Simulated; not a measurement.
# Neighbours in EuZn, shell by shell

EuZn (space group Pm3̄m, No. 221), with a = 3.650 Å. Cell and atoms were relaxed with PBEsol.

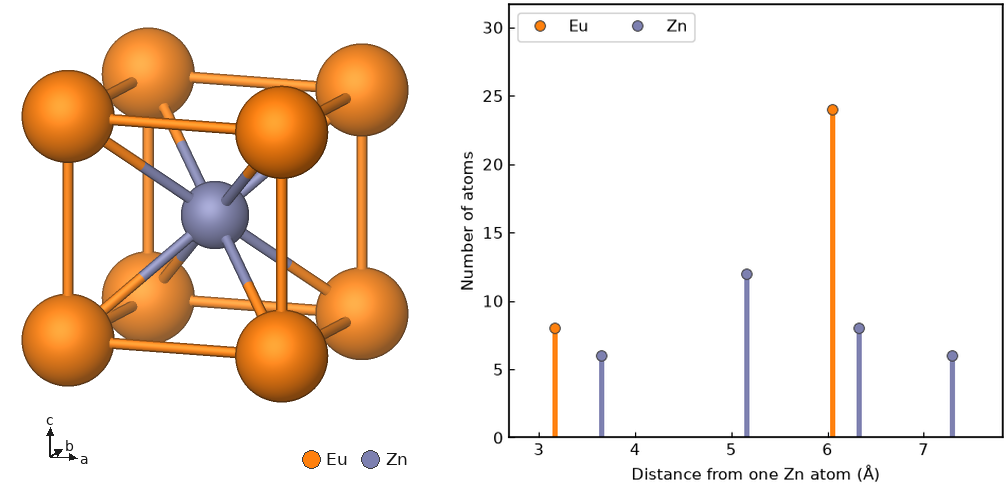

Counting outward from one Zn, the atoms come in shells: 8 Eu at 3.16 Å, 6 Zn at 3.65 Å, 12 Zn at 5.16 Å and 24 Eu at 6.05 Å. These are the distances at which a pair distribution function of the crystal peaks. The nearest other Zn atoms lie 3.65 Å away, 1.15 times as far as the first shell.

| distance (Å) | element | atoms |
| --- | --- | --- |
| 3.161 | Eu | 8 |
| 3.650 | Zn | 6 |
| 5.162 | Zn | 12 |
| 6.053 | Eu | 24 |
| 6.322 | Zn | 8 |
| 7.300 | Zn | 6 |

The run (cell relaxation, PBEsol, spin-polarised, EuZn, 2 atoms, k-mesh 12×12×12, cutoff 420 eV) took 5.3 s on 8 threads of Intel Xeon Platinum 8488C (Sapphire Rapids), shared host.
